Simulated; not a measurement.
## Al₄Sb₃ (charge +1): single-point calculation

Al₄Sb₃, charge +1, computed with RKS r2SCAN50-d4/def2-SVP.

The geometry was changed on purpose from one at this level: PBE-D4/def2-SVP. Figures and captions count atoms from 1; the log counts them from 0 in places.

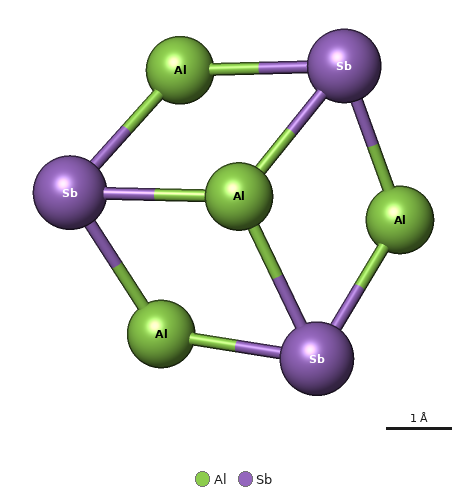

**Figure 1.** The input geometry (ball-and-stick view, seen on its broad side). Sticks mark near contacts. Bond lengths as drawn: Al–Sb 2.62 to 2.83 Å.

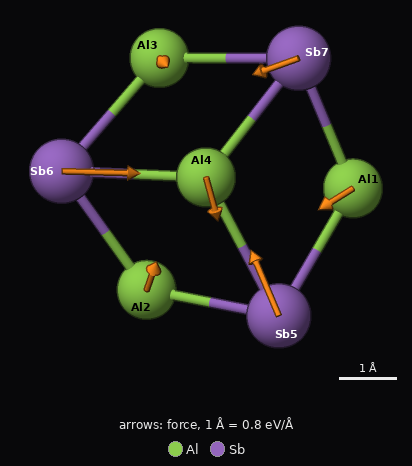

**Figure 2.** Forces on the atoms as orange arrows (ball-and-stick view, seen at a tilt; atoms are numbered from 1 in the order of the input). The largest act on Sb6 (1.14 eV/Å); Sb5 (1.05 eV/Å); Sb7 (0.77 eV/Å); Al4 (0.71 eV/Å), among others. The geometry is not a stationary point of this energy.

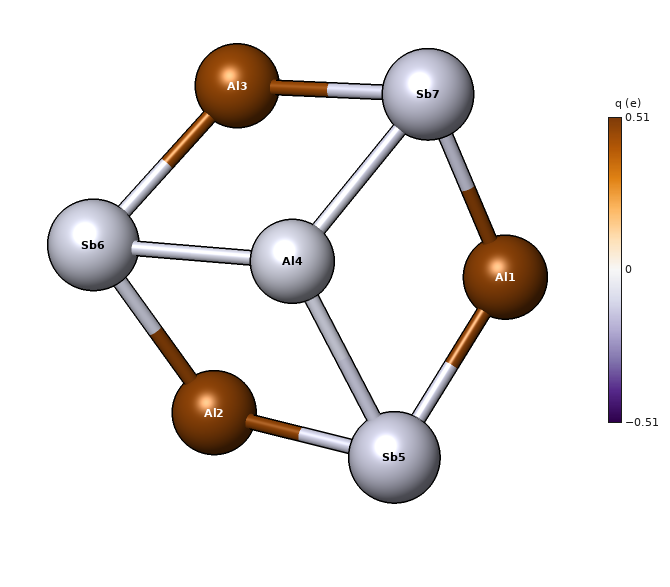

**Figure 3.** Mulliken charges, as the colour of each atom (ball-and-stick view, seen at a tilt; atoms are numbered from 1 in the order of the input; Mulliken charges depend strongly on the basis). By element: Al −0.09 to +0.48 and Sb −0.12 to −0.10 e.

The input and output of the run follow.

Input
```yaml
crystal:
  periodic: [false, false, false]
  atoms:
    - {symbol: Al, position_ang: [0.112485, -2.017994, -1.446668]}
    - {symbol: Al, position_ang: [-0.411246, -0.512275, 2.348116]}
    - {symbol: Al, position_ang: [-1.368772, 1.822216, -0.906752]}
    - {symbol: Al, position_ang: [0.811283, 0.379803, -0.067976]}
    - {symbol: Sb, position_ang: [1.159594, -2.206953, 1.013362]}
    - {symbol: Sb, position_ang: [-0.497404, 2.084816, 1.642326]}
    - {symbol: Sb, position_ang: [0.087002, 0.305789, -2.663802]}
basis:
  gaussian: {orbitals: def2-SVP}
total_charge: 1
hamiltonian: {xc: {name: r2SCAN50}, dispersion: d4}
scf: {omitted_lower_state_checks: [starts]}
output: {forces: true}
```

Run as:
```bash
dft run in.yaml --threads 4 --pin off --events-out ev --progress --plain --max-ram 4787MiB
```

What the program printed
```
Functional definition: r2SCAN50
  name "r2SCAN50"
  cite "Bursch, Neugebauer, Ehlert & Grimme, J. Chem. Phys. 156, 134105 (2022) doi:10.1063/5.0086040"
  cite "Furness, Kaplan, Ning, Perdew & Sun, J. Phys. Chem. Lett. 11, 8208 (2020) doi:10.1021/acs.jpclett.0c02405"
  cite "Furness, Kaplan, Ning, Perdew & Sun, J. Phys. Chem. Lett. 11, 9248 (2020) doi:10.1021/acs.jpclett.0c03077"
  parent r2scan
  parameter a = 0.5
  parameter k0 = 0.174
  parameter k1 = 0.065
  parameter a1 = 4.9479
  exchange = (1 - a)*r2scan_x(k0 = k0, k1 = k1, a1 = a1) + a*exact_x
  correlation = r2scan_c
these checks for a lower state are left out or cut short: starts
1634 factors; integrals over basis functions are off by at most 5.0e-4 eV
mean field evaluation 1: about -45985.9262 eV, gradient 2.1e1 eV
mean field evaluation 2: about -45985.9738 eV, gradient 2.2e1 eV
mean field evaluation 4: about -45988.0022 eV, gradient 1.2e0 eV
mean field evaluation 8: about -45988.2854 eV, gradient 3.9e-1 eV
mean field evaluation 16: about -45988.2861 eV, gradient 5.5e-4 eV
mean field -45988.28608436 eV, -1690.0383416205 hartree, gradient 6.4e-5 eV, S^2 0.000000; 0 other end points of the search recorded, 0 dependent functions left out
the calculation of the forces begins
reference -45988.28609099 eV, -1690.0383418640 hartree; 60, 60 occupied and 90, 90 virtual orbitals, 1634 factors
Total energy: -45988.46343863 eV, -1690.0448592696 hartree
Atom 0 at     0.112485    -2.017994    -1.446668 Å, force     0.242280     0.256835     0.528076 eV/Å
Atom 1 at    -0.411246    -0.512275     2.348116 Å, force     0.322316     0.262288    -0.460763 eV/Å
Atom 2 at    -1.368772     1.822216    -0.906752 Å, force     0.282130    -0.106783    -0.011389 eV/Å
Atom 3 at     0.811283     0.379803    -0.067976 Å, force    -0.042576    -0.584629     0.399682 eV/Å
Atom 4 at     1.159594    -2.206953     1.013362 Å, force    -0.530147     0.801848    -0.418980 eV/Å
Atom 5 at    -0.497404     2.084816     1.642326 Å, force     0.036611    -0.902313    -0.691331 eV/Å
Atom 6 at     0.087002     0.305789    -2.663802 Å, force    -0.310614     0.272754     0.654705 eV/Å
Dipole moment:    -0.662567    -0.278685     0.021313 e Å
Checks for a lower state left out: starts
```

Key numbers

- outcome: converged
- total energy: −45988.4634 eV
- mean-field energy: −45988.2861 eV
- dispersion energy: −0.1773 eV
- SCF solution under orbital rotations: stable
- largest force (length of the vector): 1.137 eV/Å
- hardware: 4 threads of Arm Neoverse V2, 23 GiB of memory available, shared host
- wall time: 8.5 s (CPU time 32 s)
- peak memory: 0.61 GiB
